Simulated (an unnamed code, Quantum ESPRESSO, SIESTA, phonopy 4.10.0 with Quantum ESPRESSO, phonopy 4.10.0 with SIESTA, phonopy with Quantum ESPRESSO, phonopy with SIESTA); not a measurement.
## ZrO2 (Cubic zirconia): what a setting does to phonons from forces

Which setting is enough for the force constants of ZrO2 (Cubic zirconia)?

Main program and level: Quantum ESPRESSO 7.5; DFT PBE, scalar-relativistic, plane waves, JTH PAW pseudopotentials (first level).

The database entry behind the starting cell differs from later determinations by our own check (about 0.5 % short), so it need not match the best structure at ambient conditions.

### 1. The structure

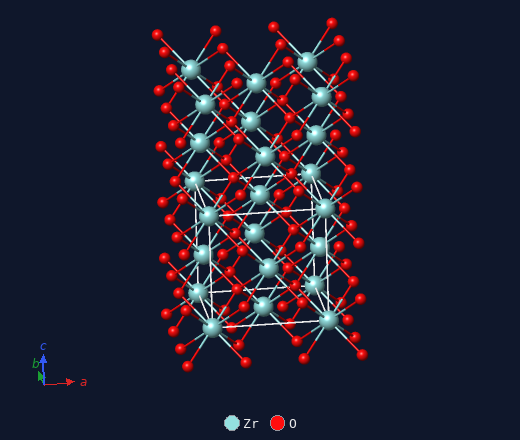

Start, viewed slightly off an axis; zirconium light teal, oxygen red. 1×1×2 cells are drawn. This picture shows the conventional cell, with its axes. Some periodic images of atoms are drawn too.

### 2. A first look

A cheap run with smearing and empty bands tells whether the crystal has a gap, which sets the smearing width and the k meshes later on.

This step: DFT PBE, scalar-relativistic, plane waves, PAW; PAW set soft_1 (unnamed code).

Input file input.yaml:

```yaml
crystal:
  lattice:
    - [-2.535, 0.0, 2.535]
    - [0.0, 2.535, 2.535]
    - [-2.535, 2.535, 0.0]
  atoms:
    - { symbol: Zr, position: [0.0, 0.0, 0.0] }
    - { symbol: O, position: [0.75, 0.75, 0.75] }
    - { symbol: O, position: [0.25, 0.25, 0.25] }
kpoints:
  mp_grid: { grid: [6, 6, 6] }
hamiltonian:
  xc: pbe
  pseudopotentials: { kind: paw, paw: { folder: soft_1 } }
scf:
  occupations: { method: gaussian, width: 0.1 }
output:
  forces: true
  stress: true
  eigenvalues: true
```

Run with:

```sh
$ dft run input.yaml --threads 2 --pin off --max-ram 5120MiB --backend cpu --events-out ev --progress --plain --runs-dir out
```

The runs that follow: relaxing the cell, Quantum ESPRESSO PBE; forces on displaced atoms, Quantum ESPRESSO PBE (own cell); from forces to phonons, Quantum ESPRESSO PBE (own cell); displaced cells, cutoff 600 Ry; force constants by phonopy, cutoff 600 Ry; the two compared: Quantum ESPRESSO PBE JTH PAW 50 (own cell) and SIESTA PBE DZP, grid 600 Ry; forces on displaced atoms, cutoff 80 Ry; from forces to phonons, cutoff 80 Ry; the two compared: Quantum ESPRESSO PBE JTH PAW 50 (own cell) and SIESTA PBE DZP, grid 80 Ry; displaced cells, cutoff 150 Ry; from forces to phonons, cutoff 150 Ry; side by side: Quantum ESPRESSO PBE JTH PAW 50 (own cell) and SIESTA PBE DZP, grid 150 Ry; displaced cells, cutoff 250 Ry; force constants by phonopy, cutoff 250 Ry; the two compared: Quantum ESPRESSO PBE JTH PAW 50 (own cell) and SIESTA PBE DZP, grid 250 Ry; forces on displaced atoms, cutoff 400 Ry; force constants by phonopy, cutoff 400 Ry; side by side: Quantum ESPRESSO PBE JTH PAW 50 (own cell) and SIESTA PBE DZP, grid 400 Ry; the ladder. Settings of the main run: X PBE, P JTH PAW, cutoff 50 Ry, smearing width 0.002 Ry, 6×6×6 k-mesh, own relaxed cell on, 1×1×1 supercell, displacement 0.02 Å, n displaced cells 2.

What does the calculation give for the highest and lowest optical mode, Quantum ESPRESSO PBE JTH PAW 50 (own cell); and highest optical zone-centre mode (first level)?

Beside grid 600 Ry, grid 400 Ry holds all modes within the tolerance of 6 cm⁻¹, while grid 80 Ry moves one by 573.3 cm⁻¹. Against the plane-wave reference grid 600 Ry misses by 7.0 % of its highest frequency (root mean square), an offset that the series doesn't resolve (program, basis, potentials). With Quantum ESPRESSO PBE the optical modes of ZrO2 (Cubic zirconia) at the zone centre run from 220 to 550 cm⁻¹, so it is stable at Γ. Without the LO-TO term the highest polar mode is the transverse one.

| Item | Value |
| --- | --- |
| highest and lowest optical mode, Quantum ESPRESSO PBE JTH PAW 50 (own cell) | 550 and 220 cm⁻¹ |
| highest and lowest optical mode, SIESTA PBE DZP, grid 600 Ry | 572 and 270 cm⁻¹ |
| highest and lowest optical mode, SIESTA PBE DZP, grid 80 Ry | 1146 and 460 cm⁻¹ |
| highest and lowest optical mode, SIESTA PBE DZP, grid 150 Ry | 534 and 259 cm⁻¹ |
| highest and lowest optical mode, SIESTA PBE DZP, grid 250 Ry | 570 and 260 cm⁻¹ |
| highest and lowest optical mode, SIESTA PBE DZP, grid 400 Ry | 577 and 272 cm⁻¹ |
| highest optical zone-centre mode (no LO-TO term) (first level) | 550.1 cm⁻¹ |

No row of the table has an imaginary mode at the zone centre; other wavevectors were not solved. All members share one cell. These are harmonic frequencies at zero temperature: anharmonic shifts and linewidths and thermal expansion are left out.

Wall times in the study that this comes from, which may hold more runs than are used here (PBE, ZrO2, 3 atoms, k-mesh 6×6×6), all on 2 threads of Arm Neoverse V2, shared host:

| program | run | cutoff | basis | supercell | runs | wall time |
| --- | --- | --- | --- | --- | --- | --- |
| unnamed code | SCF | 420 eV | – | – | 1 | 0.81 s |

[Host names and launcher messages were left out of these logs when they were recorded.]

[Logs are printed without paths, hosts, clocks, repeated set-up lines and the standing remarks that a program may print on its own settings, such as how far it seeks lower states.]

[Hosts, paths, dates, database ids (printed as entryN), source tags and the programs' standing remarks are cut or masked in the printed files.]
